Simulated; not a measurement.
Single-point calculation of CdAg (charge +0.25)

- system: CdAg (Pm-3m, 2 atoms in the cell, total charge +0.25)
- method: DFT PBE, scalar-relativistic, plane waves, PAW, no spin polarisation

The structure derives from an entry of the Crystallography Open Database. Figures and captions count atoms from 1; the log counts them from 0 in places.

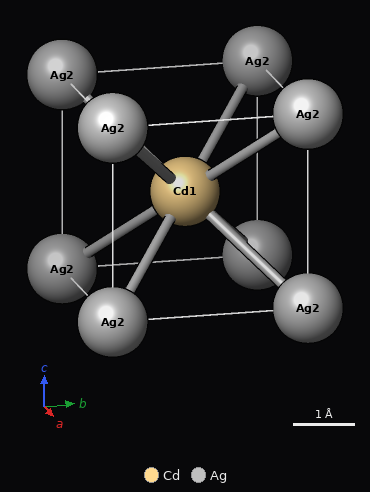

The structure (ball-and-stick view of the cell of the calculation, seen slightly off an axis; atoms are numbered from 1 in the order of the input). Near neighbours in the crystal (not all of them lie inside the picture): Cd has 8 Ag at 2.88 Å; Ag has 8 Cd at 2.88 Å.

### Input
```yaml
crystal:
  lattice:
    - [3.33, 0.0, 0.0]
    - [0.0, 3.33, 0.0]
    - [0.0, 0.0, 3.33]
  atoms:
    - { symbol: Cd, position: [0.5, 0.5, 0.5] }
    - { symbol: Ag, position: [0.0, 0.0, 0.0] }
total_charge: 0.25
basis:
  ecutwfc: 420
  fft_grid_basis: typed
kpoints:
  mp_grid: { grid: [10, 10, 10] }
hamiltonian:
  xc: pbe
  pseudopotentials: { kind: paw }
scf:
  occupations: { method: gaussian, width: 0.05 }
output:
  forces: true
  stress: true
  eigenvalues: true
  bader: true
  write_density: true
  volumetric_format: npy
```

Run on 1 thread of Arm Neoverse N1, 98 GiB of memory available, shared host.

Run as:
```bash
dft run input.yaml --threads 1 --pin off --max-ram 2560MiB --backend cpu --events-out ev --progress --plain --runs-dir out
```

### The program's output
```
Engine: dft, aarch64-unknown-linux-gnu
Pseudopotentials: kind: paw
Pseudopotential: Cd, paw, valence charge 20, recommended cutoff 420 eV (normal), Cd.paw
Pseudopotential: Ag, paw, valence charge 19, recommended cutoff 420 eV (normal), Ag.paw
Functional definition: PBE
  parameter kappa = 0.804
  parameter beta = 0.06672455060314922
  exchange = pbe_x(kappa = kappa, mu = beta*pi^2/3)
  correlation = pbe_c(beta = beta)
Crystal: 2 atoms, lattice volume = 36.926 Å³
Basis set: ecut = 420 eV, 739 PW (Γ), exchange–correlation on 48×48×48 points (8 copies of the dense FFT grid, shifted against one another)
Bands: 24, of which v1, the nominal top of the filled ones, is band 19 counted from 1 (18 counted from 0)
Symmetry: 48 space group operations
Space group: Pm-3m (ITA 221), of the structure as read, at distance tolerance 3.3e-5 Å
k-points: 56 of 1000
Non-local potential: Cd, projectors of the file, l = 0: 3, l = 1: 2, l = 2: 2, l = 3: 1
Non-local potential: Ag, projectors of the file, l = 0: 3, l = 1: 2, l = 2: 2, l = 3: 1
PAW form: soft (Blöchl's): semilocal exchange-correlation on the pseudo side does not see the compensation charge
PAW one-centre angular grid: Cd, 590 points (default); XC on 64 Gauss nodes
PAW one-centre angular grid: Ag, 590 points (default); XC on 64 Gauss nodes
Initial density: superposition of atomic densities (neutral atoms scaled as one to the charged cell's electrons: chi_scale 0, normalization atom), corrected by the library's trained network
Initial wavefunctions: pseudopotential atomic-orbital guess
Functional: x = pbe(κ = 0.804, μ = 0.2195149727645171), c = pbe(β = 0.06672455060314922)
SCF iter   1: F=—  HF=-15849.514490 eV  |F-HF|=—  |Δ(HF+E_count)|=         —  Δρ=4.68e-2  dr2=7.17e-1  ethr=1.77e-3  ⟨swp⟩=5.9  Hψ=5360  notcnv=0
preconditioner: auto → Resta (q_TF=auto, 2.750 Å⁻¹)  ε∞=5.7  [insulator: Δε(μ)=0.268 eV  Ē_g=13.404 eV  σ=0.050 eV  W_gap=0.78  n_scr=18 (ndim 8)  ℏωp=29.1 eV  f_vac=0.000  D(μ)=0.97/eV (n_scr^D=6)  ε∞_Penn≈5.7]
SCF iter   2: F=—  HF=-15849.282149 eV  |F-HF|=—  |Δ(HF+E_count)|=   2.32e-1  Δρ=8.51e-3  dr2=3.12e-2  ethr=1.77e-3  ⟨swp⟩=2.4  Hψ=2667  notcnv=0  defer=38
SCF iter   3: F=—  HF=-15849.277573 eV  |F-HF|=—  |Δ(HF+E_count)|=   4.58e-3  Δρ=3.65e-3  dr2=3.86e-3  ethr=8.06e-5  ⟨swp⟩=2.0  Hψ=2163  notcnv=0  defer=38
SCF iter   4: F=—  HF=-15849.278907 eV  |F-HF|=—  |Δ(HF+E_count)|=   1.33e-3  Δρ=1.29e-3  dr2=5.05e-4  ethr=9.96e-6  ⟨swp⟩=2.1  Hψ=2220  notcnv=0  defer=38
SCF iter   5: F=—  HF=-15849.278912 eV  |F-HF|=—  |Δ(HF+E_count)|=   5.08e-6  Δρ=3.50e-4  dr2=2.40e-5  ethr=1.30e-6  ⟨swp⟩=2.5  Hψ=2085  notcnv=0  defer=38
SCF iter   6: F=—  HF=-15849.278950 eV  |F-HF|=—  |Δ(HF+E_count)|=   3.75e-5  Δρ=6.63e-5  dr2=1.35e-6  ethr=6.20e-8  ⟨swp⟩=2.4  Hψ=2303  notcnv=0  defer=38
SCF iter   7: F=-15849.278950 eV  HF=-15849.278950 eV  |F-HF|=1.11e-8  |Δ(HF+E_count)|=   2.85e-7  Δρ=8.98e-6  dr2=2.20e-8  ethr=2.58e-10  ⟨swp⟩=6.9  Hψ=5481  notcnv=0
SCF 1 converged in 7 iterations: F = -15849.278950 eV  dr2 = 2.20e-8
  greatest PAW one-centre occupation: 1.000 electrons in one spin orbital (limit 2), on the Ag atom at site 1 (counted from 0), in its partial waves of l = 0
SCF converged after 7 iterations
Free energy (F): -15849.278950 eV
Harris-Foulkes:  -15849.278950 eV  (|F-HF|=1.11e-8)
Internal energy: -15849.277790 eV  (E = F + TS)
E sigma→0 (E₀):  -15849.278370 eV
Entropy (-TS):   -0.001160 eV (-0.580 meV/atom)
Fermi energy:    16.310004 eV
--- Per-component energies (eV) ---
  E_band       = -605.494656
  E_kinetic    = 1028.752273
  E_local      = -4977.210376  (includes V_loc(G=0)·N_el)
  E_nonlocal   = 111.083039
  E_hartree    = 2317.338583
  E_xc         = -360.212353
  E_vxc        = -454.769126  (∫ρ·V_xc dr)
  E_paw        = -7982.896187  (= ΣΔE_a)
  E_vpaw       = -948.030670  (= ΣTr[D̂ρ^β])
  E_aug_tail   = 0.000324  (compensation charges beyond the density's cutoff)
  E_ewald      = -5986.133094
  E_smearing   = -0.001160  (= −TS)
  E_closure    = 0.000000  (closes the sum)
  E_deformation_potential = 5.327523  (in the stress; not in F)
  Σ components = -15849.278950   (vs F -15849.278950, Δ=0.00e0)
--- Forces (eV/Å), atoms counted from 1 ---
  atom   1  Cd     0.00000000     0.00000000     0.00000000
  atom   2  Ag    -0.00000000     0.00000000     0.00000000
  max |Σ_I F_I| component: 5.78e-29 eV/Å
--- Stress (GPa, compression-positive) ---
        4.246062      -0.000000      -0.000000
       -0.000000       4.246062       0.000000
       -0.000000       0.000000       4.246062
  P = ⅓ Tr σ = 4.2461 GPa (42.461 kbar)
--- Band table (eV; the first three rows and the last of 56) ---
  k-point 0: bands = ["-86.0371", "-75.6580", "-47.0906", "-47.0906", "-47.0906", "-39.1296", "-39.1296", "-39.1296", "7.4579", "7.4579", "8.1535", "8.1575", "8.1575", "8.1575", "11.6557", "11.6557", "12.5343", "12.5343", "12.5343", "21.9572", "21.9572", "21.9572", "26.5456", "27.7255"]
  k-point 1: bands = ["-86.0371", "-75.6579", "-47.0913", "-47.0905", "-47.0905", "-39.1310", "-39.1295", "-39.1295", "7.4784", "7.5092", "8.1452", "8.1452", "8.1690", "8.3092", "11.6342", "11.6899", "12.4635", "12.4635", "12.5184", "20.8003", "22.2295", "22.2295", "26.9199", "27.7553"]
  k-point 2: bands = ["-86.0370", "-75.6578", "-47.0933", "-47.0904", "-47.0904", "-39.1347", "-39.1293", "-39.1293", "7.5331", "7.6370", "8.1133", "8.1133", "8.1997", "8.7765", "11.5766", "11.7845", "12.2876", "12.2876", "12.4762", "18.7291", "23.0060", "23.0061", "27.0831", "27.8476"]
  k-point 55: bands = ["-86.0362", "-75.6562", "-47.0972", "-47.0972", "-47.0972", "-39.1421", "-39.1421", "-39.1421", "7.6854", "7.6854", "7.6854", "8.5560", "8.5560", "11.0949", "11.0949", "11.0949", "12.8017", "12.8017", "19.3458", "21.0990", "21.0990", "21.0990", "21.2225", "21.2225"]
--- Bader charges: 2 sites ---
  site symbol  charge [e]  shift [e]
     0     Cd      0.3631     0.0000
     1     Ag     -0.1131     0.0000
  estimated error of the sums over rays = 2.9e-4 e
```

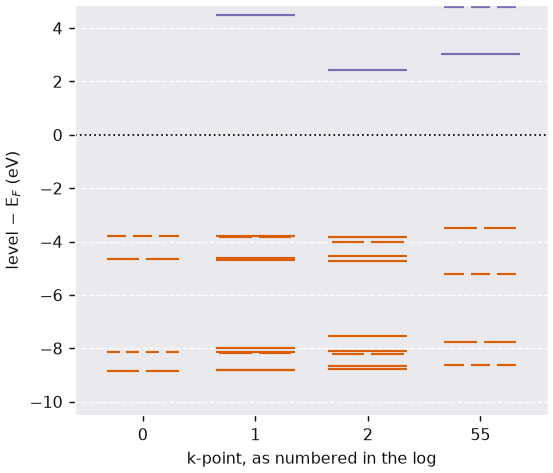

Kohn–Sham levels near the Fermi level (dotted) at the few k-points that the log prints; levels within 0.02 eV of each other stand side by side. The system is metallic on the full mesh.

### Results in brief

```csv
quantity,value
outcome,converged
space group (tolerance 0.01 Å),Pm-3m (221)
electrons treated,38.750
free energy,−15849.2789 eV
Fermi energy,16.310 eV
gap on the k-point mesh,none (metallic)
pressure,4.25 GPa
largest force (length of the vector),under 0.001 eV/Å
wall time,15 s
peak memory,0.32 GiB
```
